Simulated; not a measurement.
# Ga: density of states, PBE, r²SCAN and PBEsol

Gallium (Ga) in the orthorhombic space group Cmce, with a = 4.523 Å, b = 7.661 Å and c = 4.524 Å. The same cell was run with PBE, r²SCAN and PBEsol. Each set counts from its own Fermi level. Curves are smoothed (Gaussian, σ = 0.1 eV).

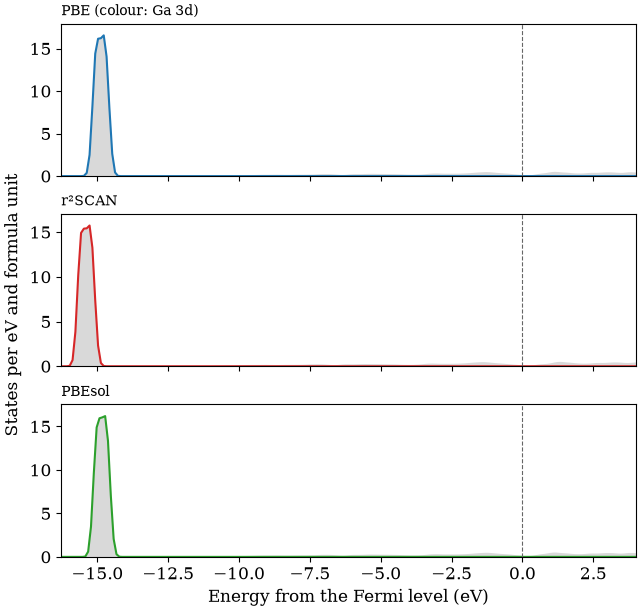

Means are taken over the group of filled bands that holds most of a shell.

| level | states at the Fermi level (per eV and formula unit) | mean energy of filled Ga 3d (eV) | mean energy of filled Ga 4s (eV) | mean energy of filled Ga 4p (eV) |
| --- | --- | --- | --- | --- |
| PBE | 0.17 | −14.88 | −5.89 | −3.74 |
| r²SCAN | 0.15 | −15.39 | −6.21 | −3.93 |
| PBEsol | 0.17 | −14.84 | −5.87 | −3.73 |

Counted from the Fermi level, the filled Ga 3d states lie at −14.84 eV on average with PBEsol and at −15.39 eV with r²SCAN.

Unless a measurement is named, the values are calculated.

Run times and hardware (SCF, bands and DOS, Ga, 4 atoms, k-mesh 10×10×8, dense mesh 16×16×14), all on 2 threads of Arm Neoverse V2, shared host:

| level | cutoff | wall time |
| --- | --- | --- |
| PBE | 420 eV | 40 s |
| r2SCAN | 500 eV | 75 s |
| PBEsol | 420 eV | 39 s |
